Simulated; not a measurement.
**Searching the electronic states of MoP**

Wanted: the lowest electronic state of MoP in this cell. One SCF may end in a higher state, so several starts are tried. System: MoP, the deposited crystal structure (space group P-6m2, primitive cell doubled); the cell holds 4 atoms. Source: COD entry 1539074.

Program: an electronic-structure code. Level of theory: DFT r2SCAN, PAW, plane waves, scalar-relativistic. These are calculated values, not measurements.

### 1 Starting point

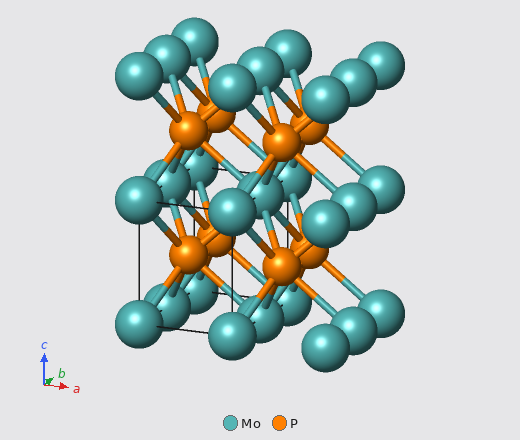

The starting structure, seen slightly off an axis (molybdenum teal, phosphorus orange). 2×1×2 cells are drawn. Atoms on the faces are drawn again on the opposite ones.

Coordinates:

```cif
data_structure
_symmetry_space_group_name_H-M 'P-6m2'
_symmetry_Int_Tables_number 187
_cell_length_a 3.2230
_cell_length_b 3.2230
_cell_length_c 3.1910
_cell_angle_alpha 90.000
_cell_angle_beta 90.000
_cell_angle_gamma 120.000
_cell_volume 28.71
loop_
_atom_site_label
_atom_site_type_symbol
_atom_site_symmetry_multiplicity
_atom_site_Wyckoff_symbol
_atom_site_fract_x
_atom_site_fract_y
_atom_site_fract_z
_atom_site_occupancy
Mo1 Mo 1 a 0.00000 0.00000 0.00000 1
P1 P 1 d 0.33333 0.66667 0.50000 1
```

Atoms are counted from 1 in the order of input.yaml (P4 and so on).

The first starts: parallel moments, plain SCF; opposed moments +-, plain SCF; no spin polarisation; spin on, no moments given (the program may seed its own), plain SCF. What is tried next depends on their ends.

“Plain SCF” means no search for lower states. Ends within 0.2 meV/atom and 0.1 μB count as one state.

The total moment includes the space between the atomic spheres.

### 2 Parallel moments, plain SCF

Contents of input.yaml:

```yaml
crystal:
  lattice:
    - [3.22300005, 0.0, 0.0]
    - [-3.22300005, 5.58239985, 0.0]
    - [0.0, 0.0, 3.191]
  atoms:
    - { symbol: Mo, position: [0.0, 0.0, 0.0], spin: 2.0 }
    - { symbol: Mo, position: [0.0, 0.5, 0.0], spin: 2.0 }
    - { symbol: P, position: [0.33333333, 0.33333333, 0.5] }
    - { symbol: P, position: [0.33333333, 0.83333333, 0.5] }
magnetization:
  spin_polarized: true
hamiltonian:
  xc: r2scan
  pseudopotentials: { kind: paw }
basis:
  ecutwfc: 500
kpoints:
  mp_grid: { grid: [8, 4, 7] }
scf:
  occupations: { method: fermi_dirac, width: 0.05 }
  lower_state_search: "off"
output:
  forces: true
  stress: true
```

What it wrote, cut to the lines that bear on the results:

```text
[...]
Pseudopotentials: kind: paw
Pseudopotential: Mo, paw, valence charge 14, recommended cutoff 500 eV (meta_gga), Mo.paw
Pseudopotential: P, paw, valence charge 5, recommended cutoff 500 eV (meta_gga), P.paw
Functional definition: r2SCAN
[...]
Crystal: 4 atoms, lattice volume = 57.413 Å³
Basis set: ecut = 500 eV, 1473 PW (Γ), exchange–correlation on 96×192×96 points (64 copies of the dense FFT grid, shifted against one another)
Bands: 26, of which v1, the nominal top of the filled ones, is band 19 counted from 1 (18 counted from 0)
Symmetry: 8 space group operations
Space group: P-6m2 (ITA 187), of the structure as read, at distance tolerance 3.9e-5 Å
Magnetic group: BNS 187.209 (UNI 1439), of the structure as read, at distance tolerance 3.9e-5 Å
k-points: 52 of 224 (time reversal used)
[...]
Starting moments: Σ|m| = 4 μB on 2 of 4 sites
[...]
SCF iter   1: F=-11451.786654 eV  HF=-11456.765769 eV  |F-HF|=4.98e0  |Δ(HF+E_count)|=         —  Δρ=1.03e-1 (↑1.03e-1 ↓4.27e-2)  dr2=7.46e0  dr2_τ=2.56e-1  dr2_m=2.07e0  M=1.071 μB ∫|m|=1.394 μB  β_m=0.30  ethr=3.10e-3  ⟨swp⟩=6.2  Hψ=13315  notcnv=0
[...]
spin=Collinear: Kerker preconditioning applied to the charge; magnetization (m = ρ↑ − ρ↓) channel mixes plain (no charge-response kernel on spin).
[...]
spin-set hold released at iteration 7 (site moments contracting): the magnetisation degrees of freedom join the quasi-Newton model from the next iteration; the mixer history was flushed
[...]
SCF iter  18: F=-11456.381800 eV  HF=-11456.381800 eV  |F-HF|=8.48e-10  |Δ(HF+E_count)|=   6.74e-8  Δρ=4.15e-7 (↑3.19e-7 ↓4.15e-7)  dr2=9.89e-11  dr2_τ=5.87e-12  dr2_m=2.22e-11  M=0.000 μB ∫|m|=0.000 μB  ethr=1.35e-12  ⟨swp⟩=1.0  Hψ=8873  notcnv=0
WARN: the starting moments were not kept: the SCF closed with an absolute magnetisation of 3.9e-5 μB, where they sum to 4 μB in size (2 sites). That is at most 0.1 of that sum. Measured as dr2_m measures the in/out step, that magnetisation stands 2.0e-10 eV from none, at or under the [...]
this state was not tested for a lower state beside it, because the mixer in use, unlike msr1, does not test its closes by its own steps (another_mixer; see scf.mixing.algorithm and scf.lower_state_search)
SCF converged after 18 iterations
Magnetization: 0.0000 μB (19.0000 up, 19.0000 down)
Absolute magnetization: 0.0000 μB (∫|ρ↑−ρ↓|, with the PAW one-centre terms)
Spin contamination: 0.0000 ħ² per cell (⟨S²⟩ above its minimum at these occupations)
Per-site moments (μB) at R_I (Å): [(1.3605332208607966e-5, 1.0111044499050568), (1.3605332208607966e-5, 1.0111044499050568), (-2.483062893486324e-6, 1.0111044499050568), (-2.483062893486324e-6, 1.0111044499050568)]
Free energy (F): -11456.381800 eV
[...]
E sigma→0 (E₀):  -11456.374809 eV
Entropy (-TS):   -0.013981 eV (-3.495 meV/atom)
Fermi energy:    17.335449 eV
[...]
--- Forces (eV/Å), atoms counted from 1 ---
  atom   1  Mo    -0.00000000    -0.00000027    -0.00000000
  atom   2  Mo    -0.00000000    -0.00000027    -0.00000000
  atom   3  P      0.00000000     0.00000027     0.00000000
  atom   4  P      0.00000000     0.00000027     0.00000000
[...]
--- Stress (GPa, compression-positive) ---
        1.006187       0.000000       0.000000
        0.000000       1.006188       0.000000
        0.000000       0.000000       0.273380
  P = ⅓ Tr σ = 0.7619 GPa (7.619 kbar)
```

Run time: 28 s. Hardware: 2 threads of an x86-64 CPU, shared host; peak memory 0.62 GiB.

End: non-magnetic, no gap on the k-mesh.

### 3 Opposed moments +-, plain SCF

Edit input.yaml of step 2 so:

```diff
@@ -7,3 +7,3 @@
     - { symbol: Mo, position: [0.0, 0.0, 0.0], spin: 2.0 }
-    - { symbol: Mo, position: [0.0, 0.5, 0.0], spin: 2.0 }
+    - { symbol: Mo, position: [0.0, 0.5, 0.0], spin: -2.0 }
     - { symbol: P, position: [0.33333333, 0.33333333, 0.5] }
```

What it wrote, cut to the lines that bear on the results:

```text
[... 13 lines as in an earlier run ...]
Symmetry: 4 space group operations
Space group: Pmm2 (ITA 25), of the structure as read, at distance tolerance 3.9e-5 Å
Magnetic group: BNS 25.64 (UNI 162), of the structure as read, at distance tolerance 3.9e-5 Å
[... 9 lines as in an earlier run ...]
Starting moments: Σ|m| = 4 μB on 2 of 4 sites
Starting magnetic order: antiferromagnet; a translation exchanges its spin sublattices: spin-degenerate at every k-point
[... 2 lines as in an earlier run ...]
spin-down is spin-up translated by (0, 0.5, 0): one eigenproblem is solved per k-point and the antiferromagnetic symmetry of the starting moments is kept exactly by this SCF (crystal.symmetry.spin_inversion_symmetry: false solves both channels; [...]
SCF iter   1: F=-11451.884802 eV  HF=-11456.906791 eV  |F-HF|=5.02e0  |Δ(HF+E_count)|=         —  Δρ=7.70e-2 (↑7.70e-2 ↓7.70e-2)  dr2=7.41e0  dr2_τ=2.45e-1  dr2_m=1.95e0  M=0.000 μB ∫|m|=1.481 μB  β_m=0.30  ethr=3.10e-3  ⟨swp⟩=6.1  Hψ=6623  notcnv=0
[...]
SCF iter  20: F=-11456.381800 eV  HF=-11456.381800 eV  |F-HF|=6.91e-11  |Δ(HF+E_count)|=  1.36e-10  Δρ=2.14e-7 (↑2.14e-7 ↓2.14e-7)  dr2=4.54e-12  dr2_τ=5.39e-13  dr2_m=2.09e-11  M=0.000 μB ∫|m|=0.000 μB  ethr=1.00e-12  ⟨swp⟩=1.0  Hψ=3273  notcnv=0
WARN: the starting moments were not kept: the SCF closed with an absolute magnetisation of 1.2e-5 μB, where they sum to 4 μB in size (2 sites). That is at most 0.1 of that sum. Measured as dr2_m measures the in/out step, that magnetisation stands 1.4e-11 eV from none, at or under the [...]
[... 1 line as in an earlier run ...]
SCF converged after 20 iterations
Magnetization: 0.0000 μB (19.0000 up, 19.0000 down)
Absolute magnetization: 0.0000 μB (∫|ρ↑−ρ↓|, with the PAW one-centre terms)
Spin contamination: 0.0000 ħ² per cell (⟨S²⟩ above its minimum at these occupations)
Per-site moments (μB) at R_I (Å): [(1.464600304586369e-6, 1.0111044499050568), (-1.464600304586369e-6, 1.0111044499050568), (-3.956427908084499e-7, 1.0111044499050568), (3.956427908084499e-7, 1.0111044499050568)]
Free energy (F): -11456.381800 eV
[...]
E sigma→0 (E₀):  -11456.374809 eV
Entropy (-TS):   -0.013981 eV (-3.495 meV/atom)
Fermi energy:    17.335450 eV
[... 28 lines left out: energy terms, forces, stress ...]
```

Run time: 19 s. Hardware: 2 threads of an x86-64 CPU, shared host; peak memory 0.63 GiB.

Nothing new: the 20 iterations lead to the state found in step 2 (non-magnetic).

### 4 No spin polarisation

Edit input.yaml of step 3 so:

```diff
@@ -6,8 +6,6 @@
   atoms:
-    - { symbol: Mo, position: [0.0, 0.0, 0.0], spin: 2.0 }
-    - { symbol: Mo, position: [0.0, 0.5, 0.0], spin: -2.0 }
+    - { symbol: Mo, position: [0.0, 0.0, 0.0] }
+    - { symbol: Mo, position: [0.0, 0.5, 0.0] }
     - { symbol: P, position: [0.33333333, 0.33333333, 0.5] }
     - { symbol: P, position: [0.33333333, 0.83333333, 0.5] }
-magnetization:
-  spin_polarized: true
 hamiltonian:
```

What it wrote, cut to the lines that bear on the results:

```text
[... 12 lines as in an earlier run ...]
Bands: 23, of which v1, the nominal top of the filled ones, is band 19 counted from 1 (18 counted from 0)
[... 10 lines as in an earlier run ...]
[...]
[... 2 lines as in an earlier run ...]
SCF iter   1: F=-11456.361118 eV  HF=-11456.301664 eV  |F-HF|=5.95e-2  |Δ(HF+E_count)|=         —  Δρ=1.00e-2  dr2=3.42e-2  dr2_τ=5.59e-2  ethr=1.77e-3  ⟨swp⟩=6.0  Hψ=5932  notcnv=0
[...]
SCF iter   6: F=-11456.381799 eV  HF=-11456.381799 eV  |F-HF|=4.99e-8  |Δ(HF+E_count)|=   1.32e-6  Δρ=1.37e-5  dr2=8.79e-8  dr2_τ=1.30e-8  ethr=2.63e-10  ⟨swp⟩=3.3  Hψ=5394  notcnv=0
[...]
SCF converged after 6 iterations
Free energy (F): -11456.381799 eV
[...]
E sigma→0 (E₀):  -11456.374809 eV
Entropy (-TS):   -0.013982 eV (-3.495 meV/atom)
Fermi energy:    17.335365 eV
[... 28 lines left out: energy terms, forces, stress ...]
```

Run time: 5.4 s. Hardware: 2 threads of an x86-64 CPU, shared host; peak memory 0.55 GiB.

This is the state of step 2 again (non-magnetic), after 6 iterations.

### 5 Spin on, no moments given (the program may seed its own), plain SCF

Edit input.yaml of step 4 so:

```diff
@@ -23 +23,3 @@
   stress: true
+magnetization:
+  spin_polarized: true
```

What it wrote, cut to the lines that bear on the results:

```text
band count auto-derived: 27 (N_el = 38.0; filled up to band 19; 23 by the electrons, moments and atoms)
[... 12 lines as in an earlier run ...]
Bands: 27, of which v1, the nominal top of the filled ones, is band 19 counted from 1 (18 counted from 0)
[... 10 lines as in an earlier run ...]
[...]
[... 2 lines as in an earlier run ...]
SCF iter   1: F=-11452.204283 eV  HF=-11457.894005 eV  |F-HF|=5.69e0  |Δ(HF+E_count)|=         —  Δρ=4.71e-2 (↑4.71e-2 ↓4.71e-2)  dr2=7.32e0  dr2_τ=8.74e-2  dr2_m=0.00e0  M=0.000 μB ∫|m|=0.000 μB  β_m=0.30  ethr=3.10e-3  ⟨swp⟩=6.1  Hψ=7153  notcnv=0  defer=1
[...]
[... 1 line as in an earlier run ...]
[...]
SCF iter  11: F=-11456.381799 eV  HF=-11456.381800 eV  |F-HF|=4.72e-8  |Δ(HF+E_count)|=   2.43e-7  Δρ=4.95e-6 (↑4.95e-6 ↓4.95e-6)  dr2=7.98e-8  dr2_τ=5.13e-9  dr2_m=0.00e0  M=0.000 μB ∫|m|=0.000 μB  ethr=2.63e-10  ⟨swp⟩=4.0  Hψ=4292  notcnv=0
[...]
this state was not tested for a lower state beside it, because too few of the mixer's solves of this state at the end of the SCF gave a reading for the test (the SCF was short, the solves that were read can be of a state that the SCF has left, the mixer's history had been emptied shortly [...]
SCF converged after 11 iterations
Magnetization: 0.0000 μB (19.0000 up, 19.0000 down)
Absolute magnetization: 0.0000 μB (∫|ρ↑−ρ↓|)
Spin contamination: 0.0000 ħ² per cell (⟨S²⟩ above its minimum at these occupations)
Per-site moments (μB) at R_I (Å): [(0.0, 1.0111044499050568), (0.0, 1.0111044499050568), (0.0, 1.0111044499050568), (0.0, 1.0111044499050568)]
Free energy (F): -11456.381799 eV
[...]
E sigma→0 (E₀):  -11456.374809 eV
Entropy (-TS):   -0.013981 eV (-3.495 meV/atom)
Fermi energy:    17.335528 eV
[... 28 lines left out: energy terms, forces, stress ...]
```

It took 13 s on 2 threads of an x86-64 CPU, shared host; peak memory 0.62 GiB.

The run ends in the same state as step 2 (non-magnetic); it took 11 iterations.

[end of part 1 of 2]
